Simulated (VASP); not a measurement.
## ZrO2 with rev-vdW-DF2: from relaxation to properties

Wanted: the relaxed cell of ZrO2 and its properties. The steps: relaxing cell and atoms (rev-vdW-DF2), single point with fields (rev-vdW-DF2), bands along the symmetry lines (rev-vdW-DF2), total and projected DOS (rev-vdW-DF2), zone-centre phonons (rev-vdW-DF2), optical spectrum (rev-vdW-DF2), core-level energies (rev-vdW-DF2), bands along the symmetry lines (rev-vdW-DF2 + SOC) and band structure (TB-mBJ). The start is a cell from a database of measured crystal structures.

Main program and level: VASP 6.6.1; rev-vdW-DF2; plane waves and PAW (Zr_sv, O), in the first sound run; inputs show where later runs differ.

## (1) The structure

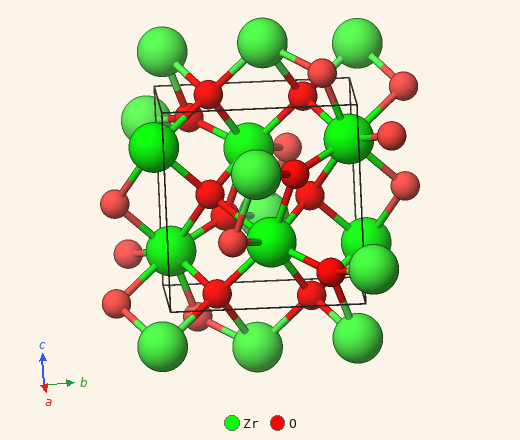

The starting structure, seen slightly off an axis (zirconium green, oxygen red). Some periodic images of atoms are drawn too.

Structure file:

```cif
data_structure
_symmetry_space_group_name_H-M 'P 1'
_symmetry_Int_Tables_number 1
_cell_length_a 5.1462
_cell_length_b 5.2082
_cell_length_c 5.3155
_cell_angle_alpha 90.000
_cell_angle_beta 99.249
_cell_angle_gamma 90.000
_cell_volume 140.62
loop_
_atom_site_label
_atom_site_type_symbol
_atom_site_fract_x
_atom_site_fract_y
_atom_site_fract_z
_atom_site_occupancy
Zr1 Zr 0.27540 0.03950 0.20830 1
Zr2 Zr 0.72460 0.53950 0.29170 1
Zr3 Zr 0.72460 0.96050 0.79170 1
Zr4 Zr 0.27540 0.46050 0.70830 1
O5 O 0.07000 0.33170 0.34470 1
O6 O 0.93000 0.83170 0.15530 1
O7 O 0.93000 0.66830 0.65530 1
O8 O 0.07000 0.16830 0.84470 1
O9 O 0.44960 0.75690 0.47920 1
O10 O 0.55040 0.25690 0.02080 1
O11 O 0.55040 0.24310 0.52080 1
O12 O 0.44960 0.74310 0.97920 1
```

## (2) Relaxing cell and atoms (rev-vdW-DF2)

Properties are meant for the cell that this level of theory prefers, so cell and atoms are relaxed first (ISIF = 3) until forces and stress are small; EDIFFG sets the threshold. rev-vdW-DF2 revises the exchange of vdW-DF2 for solids. LUSE_VDW switches on a nonlocal correlation term for dispersion.

INCAR reads:

```
SYSTEM = ZrO2
PREC = Accurate
ENCUT = 520
EDIFF = 1E-06
NELM = 100
ISMEAR = 0
SIGMA = 0.05
LREAL = .FALSE.
ALGO = Normal
GGA = MK
AGGAC = 0
LUSE_VDW = .TRUE.
PARAM1 = 0.1234
PARAM2 = 0.711357
ZAB_VDW = -1.8867
LASPH = .TRUE.
NBANDS = 60
LORBIT = 11
LWAVE = .FALSE.
LCHARG = .FALSE.
KPAR = 8
IBRION = 2
NSW = 60
ISIF = 3
EDIFFG = -0.01
```

POSCAR reads:

```
ZrO2
1.0
    5.1462000000      0.0000000000      0.0000000000
    0.0000000000      5.2082000000      0.0000000000
   -0.8543355407      0.0000000000      5.2463940982
Zr O
4 8
Direct
    0.2754000000      0.0395000000      0.2083000000
    0.7246000000      0.5395000000      0.2917000000
    0.7246000000      0.9605000000      0.7917000000
    0.2754000000      0.4605000000      0.7083000000
    0.0700000000      0.3317000000      0.3447000000
    0.9300000000      0.8317000000      0.1553000000
    0.9300000000      0.6683000000      0.6553000000
    0.0700000000      0.1683000000      0.8447000000
    0.4496000000      0.7569000000      0.4792000000
    0.5504000000      0.2569000000      0.0208000000
    0.5504000000      0.2431000000      0.5208000000
    0.4496000000      0.7431000000      0.9792000000
```

KPOINTS reads:

```
Automatic mesh
0
Gamma
5 5 5
0 0 0
```

The projector-augmented-wave data sets are Zr_sv and O (PBE family, release 64).

Command:

```sh
mpirun -np 8 vasp_std
```

What it wrote:

```text
[banner, memory and clock lines left out]
running    8 mpi-ranks, on    1 nodes
 distrk:  each k-point on    1 cores,    8 groups
 distr:  one band on    1 cores,    1 groups

 POSCAR found type information on POSCAR ZrO
 POSCAR found :  2 types and      12 ions
|                                                                             |
|           W    W    AA    RRRRR   N    N  II  N    N   GGGG   !!!           |
|           W    W   A  A   R    R  NN   N  II  NN   N  G    G  !!!           |
|           W    W  A    A  R    R  N N  N  II  N N  N  G       !!!           |
|           W WW W  AAAAAA  RRRRR   N  N N  II  N  N N  G  GGG   !            |
|           WW  WW  A    A  R   R   N   NN  II  N   NN  G    G                |
|           W    W  A    A  R    R  N    N  II  N    N   GGGG   !!!           |
|                                                                             |
|     For optimal performance we recommend to set                             |
|       NCORE = 2 up to number-of-cores-per-socket                            |
|     NCORE specifies how many cores store one orbital (NPAR=cpu/NCORE).      |
|     This setting can greatly improve the performance of VASP for DFT.       |
|     The default, NCORE=1 might be grossly inefficient on modern             |
|     multi-core architectures or massively parallel machines. Do your        |
|     Unfortunately you need to use the default for GW and RPA                |
|     calculations (for HF NCORE is supported but not extensively tested      |
|     yet).                                                                   |
|                                                                             |

|                                                                             |
|               ----> ADVICE to this user running VASP <----                  |
|                                                                             |
|     You have switched on vdW-DFT.                                           |
|     This routine was written and supplied by Jiri Klimes. We recommend      |
|     that you carefully read and cite the following publications:            |
|       J. Klimes, D.R. Bowler, A. Michelides                                 |
|          J. Phys.: Cond Matt. 22 022201 (2010)                              |
|       J. Klimes, D.R. Bowler, A. Michelides                                 |
|          Phys. Rev. B. 83, 195131 (2011)                                    |
|     and references therein.                                                 |
|                                                                             |

|                                                                             |
|               ----> ADVICE to this user running VASP <----                  |
|                                                                             |
|     You enforced a specific xc type in the INCAR file but a different       |
|     [... a line on the potential file left out ...]
|     I HOPE YOU KNOW WHAT YOU ARE DOING!                                     |
|                                                                             |

 LDA part: xc-table for (Slater+PW92), standard interpolation
 POSCAR, INCAR and KPOINTS ok, starting setup
 FFT: planning ... GRIDC
 FFT: planning ... GRID_SOFT
 FFT: planning ... GRID
 WAVECAR not read
 entering main loop
       N       E                     dE             d eps       ncg     rms          rms(c)
DAV:   1     0.967844674101E+03    0.96784E+03   -0.53928E+04  4680   0.163E+03
DAV:   2    -0.380426125498E+02   -0.10059E+04   -0.96731E+03  5712   0.461E+02
DAV:   3    -0.114674266071E+03   -0.76632E+02   -0.76201E+02  6196   0.121E+02
DAV:   4    -0.120268144805E+03   -0.55939E+01   -0.55887E+01  7536   0.259E+01
DAV:   5    -0.120539967144E+03   -0.27182E+00   -0.27180E+00  6060   0.421E+00    0.528E+01
DAV:   6    -0.963196342188E+02    0.24220E+02   -0.12659E+02  5972   0.504E+01    0.221E+01
DAV:   7    -0.964004392746E+02   -0.80805E-01   -0.89241E+00  6472   0.121E+01    0.132E+01
DAV:   8    -0.963378510806E+02    0.62588E-01   -0.93717E-01  5624   0.483E+00    0.128E+00
DAV:   9    -0.963275512539E+02    0.10300E-01   -0.18912E-01  5848   0.167E+00    0.826E-01
DAV:  10    -0.963283255895E+02   -0.77434E-03   -0.29420E-02  5720   0.944E-01    0.420E-01
DAV:  11    -0.963287229203E+02   -0.39733E-03   -0.27868E-03  5752   0.271E-01    0.609E-02
DAV:  12    -0.963287276787E+02   -0.47584E-05   -0.51905E-04  5472   0.107E-01    0.702E-02
DAV:  13    -0.963287127365E+02    0.14942E-04   -0.20946E-04  5400   0.719E-02    0.295E-02
DAV:  14    -0.963287091516E+02    0.35849E-05   -0.27945E-05  5616   0.267E-02    0.648E-03
DAV:  15    -0.963287096437E+02   -0.49203E-06   -0.18617E-06  3680   0.718E-03
   1 F= -.96328710E+02 E0= -.96328710E+02  d E =-.963287E+02
 curvature:   0.00 expect dE= 0.000E+00 dE for cont linesearch  0.000E+00
 trial: gam= 0.00000 g(F)=  0.220E-01 g(S)=  0.767E-01 ort = 0.000E+00 (trialstep = 0.100E+01)
 search vector abs. value=  0.988E-01
 bond charge predicted
       N       E                     dE             d eps       ncg     rms          rms(c)
DAV:   1    -0.967613736040E+02   -0.43266E+00   -0.21327E+01  4708   0.267E+01    0.834E+00
DAV:   2    -0.964060216172E+02    0.35535E+00   -0.18983E+00  5592   0.617E+00    0.347E+00
DAV:   3    -0.962981612199E+02    0.10786E+00   -0.29374E-01  5912   0.299E+00    0.778E-01
DAV:   4    -0.962958292457E+02    0.23320E-02   -0.10315E-01  6944   0.107E+00    0.573E-01
DAV:   5    -0.962993003457E+02   -0.34711E-02   -0.62111E-03  6748   0.261E-01    0.374E-01
DAV:   6    -0.963020737493E+02   -0.27734E-02   -0.53508E-03  6752   0.251E-01    0.816E-02
DAV:   7    -0.963023530300E+02   -0.27928E-03   -0.14387E-03  7412   0.120E-01    0.354E-02
DAV:   8    -0.963023505789E+02    0.24511E-05   -0.94919E-05  6088   0.415E-02    0.218E-02
DAV:   9    -0.963023538468E+02   -0.32679E-05   -0.20092E-05  5808   0.183E-02    0.843E-03
DAV:  10    -0.963023531467E+02    0.70014E-06   -0.46249E-06  4168   0.903E-03
   2 F= -.96302353E+02 E0= -.96302353E+02  d E =0.263565E-01
[... from here on, the cycles between the ionic steps are left out ...]
   3 F= -.96347816E+02 E0= -.96347816E+02  d E =-.191066E-01
   4 F= -.96350824E+02 E0= -.96350824E+02  d E =-.300780E-02
   5 F= -.96352183E+02 E0= -.96352183E+02  d E =-.436674E-02
   6 F= -.96352663E+02 E0= -.96352663E+02  d E =-.479776E-03
   7 F= -.96352748E+02 E0= -.96352748E+02  d E =-.565058E-03
   8 F= -.96352928E+02 E0= -.96352928E+02  d E =-.179792E-03
   9 F= -.96352927E+02 E0= -.96352927E+02  d E =-.178991E-03
  10 F= -.96353028E+02 E0= -.96353028E+02  d E =-.101245E-03
  11 F= -.96353033E+02 E0= -.96353033E+02  d E =-.106075E-03
  12 F= -.96353119E+02 E0= -.96353119E+02  d E =-.855126E-04
  13 F= -.96353271E+02 E0= -.96353271E+02  d E =-.237902E-03
  14 F= -.96353115E+02 E0= -.96353115E+02  d E =-.822569E-04
  15 F= -.96353289E+02 E0= -.96353289E+02  d E =-.256269E-03
  16 F= -.96353386E+02 E0= -.96353386E+02  d E =-.964991E-04
  17 F= -.96353629E+02 E0= -.96353629E+02  d E =-.339411E-03
  18 F= -.96353903E+02 E0= -.96353903E+02  d E =-.613169E-03
  19 F= -.96353578E+02 E0= -.96353578E+02  d E =-.288312E-03
  20 F= -.96353930E+02 E0= -.96353930E+02  d E =-.641005E-03
  21 F= -.96354036E+02 E0= -.96354036E+02  d E =-.105334E-03
  22 F= -.96354305E+02 E0= -.96354305E+02  d E =-.374814E-03
  23 F= -.96354609E+02 E0= -.96354609E+02  d E =-.678481E-03
  24 F= -.96354330E+02 E0= -.96354330E+02  d E =-.399543E-03
  25 F= -.96354658E+02 E0= -.96354658E+02  d E =-.727152E-03
  26 F= -.96354913E+02 E0= -.96354913E+02  d E =-.255970E-03
  27 F= -.96355017E+02 E0= -.96355017E+02  d E =-.359716E-03
  28 F= -.96355126E+02 E0= -.96355126E+02  d E =-.109092E-03
  29 F= -.96355158E+02 E0= -.96355158E+02  d E =-.141108E-03
  30 F= -.96355134E+02 E0= -.96355134E+02  d E =-.116914E-03
 curvature:  -2.17 expect dE=-0.277E-03 dE for cont linesearch -0.241E-07
 trial: gam= 0.31729 g(F)=  0.940E-04 g(S)=  0.339E-04 ort = 0.478E-05 (trialstep = 0.576E+00)
 search vector abs. value=  0.338E-03
 bond charge predicted
       N       E                     dE             d eps       ncg     rms          rms(c)
DAV:   1    -0.963551488471E+02   -0.13851E-04   -0.29602E-02  4688   0.796E-01    0.235E-02
DAV:   2    -0.963551898522E+02   -0.41005E-04   -0.48197E-04  5568   0.977E-02    0.155E-02
DAV:   3    -0.963551875287E+02    0.23235E-05   -0.24294E-05  6160   0.180E-02    0.843E-03
DAV:   4    -0.963551857108E+02    0.18179E-05   -0.42231E-06  4472   0.117E-02    0.227E-03
DAV:   5    -0.963551858127E+02   -0.10191E-06   -0.78411E-07  2808   0.423E-03
  31 F= -.96355186E+02 E0= -.96355186E+02  d E =-.516726E-04
 trial-energy change:   -0.000052  1 .order   -0.000054   -0.000075   -0.000033
 step:   1.0249(harm=  1.0249)  dis= 0.00101  next Energy=   -96.355200 (dE=-0.663E-04)
 reached required accuracy - stopping structural energy minimisation
```

Wall time 17 min (8 MPI ranks of AMD EPYC 9R45, shared host); peak memory 6 GiB; 2.2 h of CPU time.

The logs omit lines about the potential files and the build; timing stands in the text.

OUTCAR, selected parts (step 2):

```text
ion  position               nearest neighbor table
   1  0.275  0.039  0.208-   5 2.05   6 2.06   9 2.15   8 2.16  10 2.18  12 2.24  11 2.27   3 3.33
                             4 3.45   4 3.45   2 3.46   2 3.46   3 3.47   3 3.58
   2  0.725  0.539  0.292-   6 2.05   5 2.06  10 2.15   7 2.16   9 2.18  11 2.24  12 2.27   4 3.33
                             3 3.45   3 3.45   1 3.46   1 3.46   4 3.47   4 3.58
   3  0.725  0.961  0.792-   7 2.05   8 2.06  11 2.15   6 2.16  12 2.18  10 2.24   9 2.27   1 3.33
                             2 3.45   2 3.45   4 3.46   4 3.46   1 3.47   1 3.58
   4  0.275  0.461  0.708-   8 2.05   7 2.06  12 2.15   5 2.16  11 2.18   9 2.24  10 2.27   2 3.33
                             1 3.45   1 3.45   3 3.46   3 3.46   2 3.47   2 3.58
   5  0.070  0.332  0.345-   1 2.05   2 2.06   4 2.16
   6  0.930  0.832  0.155-   2 2.05   1 2.06   3 2.16
   7  0.930  0.668  0.655-   3 2.05   4 2.06   2 2.16
   8  0.070  0.168  0.845-   4 2.05   3 2.06   1 2.16
   9  0.450  0.757  0.479-   1 2.15   2 2.18   4 2.24   3 2.27
  10  0.550  0.257  0.021-   2 2.15   1 2.18   3 2.24   4 2.27
  11  0.550  0.243  0.521-   3 2.15   4 2.18   2 2.24   1 2.27
  12  0.450  0.743  0.979-   4 2.15   3 2.18   1 2.24   2 2.27

  LATTYP: Found a simple monoclinic cell.
 ALAT       =     5.1462000000
 B/A-ratio  =     1.0120477245
 C/A-ratio  =     1.0328980607
 COS(beta)  =    -0.1607253392

 Subroutine GETGRP returns: Found  4 space group operations
 (whereof  2 operations were pure point group operations)

The static configuration has the point symmetry S_2 .
 The point group associated with its full space group is C_2h.

 Found     39 irreducible k-points:

   k-points           NKPTS =     39   k-points in BZ     NKDIM =     39   number of bands    NBANDS=     60

   dimension x,y,z NGX =    40 NGY =   40 NGZ =   40
   dimension x,y,z NGXF=    80 NGYF=   80 NGZF=   80

   ENCUT  =  520.0 eV  38.22 Ry    6.18 a.u.   9.57  9.68  9.88*2*pi/ulx,y,z

   NELECT =      96.0000    total number of electrons

 k-points in reciprocal lattice and weights: Automatic mesh
   0.00000000  0.00000000  0.00000000       0.008
   0.20000000  0.00000000  0.00000000       0.016
   0.40000000  0.00000000 -0.00000000       0.016
   0.00000000  0.20000000  0.00000000       0.016
   0.20000000  0.20000000  0.00000000       0.032
   0.40000000  0.20000000 -0.00000000       0.032
   0.00000000  0.40000000  0.00000000       0.016
   0.20000000  0.40000000  0.00000000       0.032
   0.40000000  0.40000000 -0.00000000       0.032
[...]
-0.40000000  0.40000000  0.40000000       0.032
  -0.20000000  0.40000000  0.40000000       0.032

 average (electrostatic) potential at core
       1 -76.7335       2 -76.7335       3 -76.7335       4 -76.7335       5 -67.6451
       6 -67.6451       7 -67.6451       8 -67.6451       9 -68.0144      10 -68.0144
      11 -68.0144      12 -68.0144

 E-fermi :   5.8997

 k-point     1 :       0.0000    0.0000    0.0000
  band No.  band energies     occupation
    ...
     44       4.8439      2.00000
     45       5.0089      2.00000
     46       5.2100      2.00000
     47       5.4798      2.00000
     48       5.6597      2.00000
     49       9.5753      0.00000
     50      10.0551      0.00000
     51      10.3069      0.00000
     52      10.5436      0.00000
     53      10.5918      0.00000
    ...

 k-point     2 :       0.2000    0.0000    0.0000
  band No.  band energies     occupation
    ...
     44       4.8667      2.00000
     45       4.9805      2.00000
     46       5.1604      2.00000
     47       5.1957      2.00000
     48       5.6336      2.00000
     49       9.7441      0.00000
     50       9.7630      0.00000
     51      10.1770      0.00000
     52      10.4663      0.00000
     53      10.8553      0.00000
    ...

 k-point     3 :       0.4000    0.0000   -0.0000
  band No.  band energies     occupation
    ...
     44       4.8162      2.00000
     45       5.0146      2.00000
     46       5.0571      2.00000
     47       5.2824      2.00000
     48       5.5864      2.00000
     49       9.3126      0.00000
     50      10.1812      0.00000
     51      10.2258      0.00000
     52      10.4163      0.00000
     53      10.8501      0.00000
    ...

Total vdW correction in eV:     14.8981678

  Total        0.0242264     -0.0131170      0.0361616      0.0000000      0.0000000     -0.0020984
  in kB        0.2738673     -0.1482806      0.4087880      0.0000000      0.0000000     -0.0237209
  external PRESSURE =       0.1781249 kB  Pullay stress =       0.0000000 kB

  energy-cutoff  :      520.00
  volume of cell :      141.73
      direct lattice vectors                 reciprocal lattice vectors
     5.147634070  0.000000000  0.000028846     0.194263826  0.000000000  0.031643108
     0.000000000  5.248154715  0.000000000     0.000000000  0.190543163  0.000000000
    -0.854539191  0.000000000  5.246199377    -0.000001068  0.000000000  0.190614007

 POSITION                                       TOTAL-FORCE (eV/Angst)
 -----------------------------------------------------------------------------------
      1.24639      0.22028      1.09997         0.003607      0.001107     -0.000558
      3.47397      2.84435      1.52316        -0.003607      0.001107      0.000558
      3.04670      5.02788      4.14626        -0.003607     -0.001107      0.000558
      0.81912      2.40380      3.72307         0.003607     -0.001107     -0.000558
      0.08892      1.79143      1.76920        -0.002645     -0.002655     -0.004223
      4.63144      4.41551      0.85392         0.002645     -0.002655      0.004223
      4.20417      3.45672      3.47702         0.002645      0.002655      0.004223
     -0.33835      0.83264      4.39230        -0.002645      0.002655     -0.004223
      1.89237      3.97946      2.51879         0.006350      0.001122      0.006368
      2.82800      1.35538      0.10434        -0.006350      0.001122     -0.006368
      2.40073      1.26869      2.72744        -0.006350     -0.001122     -0.006368
      1.46510      3.89277      5.14189         0.006350     -0.001122      0.006368
 -----------------------------------------------------------------------------------
    total drift:                                0.000000      0.000000     -0.000000

  FREE ENERGIE OF THE ION-ELECTRON SYSTEM (eV)
  ---------------------------------------------------
  free  energy   TOTEN  =       -96.3551858127 eV

  energy  without entropy=      -96.3551858127  energy(sigma->0) =      -96.35518581

Total vdW correction in eV:     14.8981702

 reached required accuracy - stopping structural energy minimisation

 total charge
# of ion       s       p       d       tot
------------------------------------------
    1        2.179   6.056   1.382   9.617
    2        2.179   6.056   1.382   9.617
    3        2.179   6.056   1.382   9.617
    4        2.179   6.056   1.382   9.617
    5        1.560   3.522   0.000   5.083
    6        1.560   3.522   0.000   5.083
    7        1.560   3.522   0.000   5.083
    8        1.560   3.522   0.000   5.083
    9        1.555   3.522   0.000   5.076
   10        1.555   3.522   0.000   5.076
   11        1.555   3.522   0.000   5.076
   12        1.555   3.522   0.000   5.076
--------------------------------------------------
tot         21.176  52.400   5.529  79.105

[... 3 further parts left out ...]
```

CONTCAR:

```
ZrO2
   1.00000000000000
     5.1476340697901080    0.0000000000000000    0.0000288460767882
     0.0000000000000000    5.2481547154271970    0.0000000000000000
    -0.8545391911189244    0.0000000000000000    5.2461993768138333
  Zr              O
     4     8
Direct
     0.2769356940025810    0.0419720662088712    0.2096683446275775
     0.7230643059974184    0.5419720662088707    0.2903316553724226
     0.7230643059974184    0.9580279337911293    0.7903316553724224
     0.2769356940025810    0.4580279337911287    0.7096683446275776
     0.0732571363173063    0.3413453751652419    0.3372350183949992
     0.9267428636826938    0.8413453751652418    0.1627649816050009
     0.9267428636826938    0.6586546248347582    0.6627649816050010
     0.0732571363173063    0.1586546248347579    0.8372350183949990
     0.4473210472472801    0.7582589404313274    0.4801142094323271
     0.5526789527527197    0.2582589404313272    0.0198857905676730
     0.5526789527527197    0.2417410595686728    0.5198857905676728
     0.4473210472472801    0.7417410595686726    0.9801142094323272
```

The gap is read on the k-mesh alone, so it is an upper bound where the band edges lie off the mesh. The PAW data sets were made with PBE, which is usual practice but a small mismatch for other functionals. The run keeps the 4 symmetry operations of its start, so it cannot find a distortion of lower symmetry.

[end of part 1 of 7]

[Lines on the potential files, build, host, timing and source positions are cut from VASP's logs without a mark.]

[Logs are printed without paths, hosts, clocks, repeated set-up lines and the standing remarks that a program may print on its own settings, such as how far it seeks lower states.]

[Hosts, paths, dates, database ids (printed as entryN), source tags and the programs' standing remarks are cut or masked in the printed files.]

[A measured line is paired with the nearest computed mode of its activity, which favours agreement.]

[In band tables of VASP the shares of atoms and orbitals are scaled to a sum of 1 inside the atoms' spheres.]
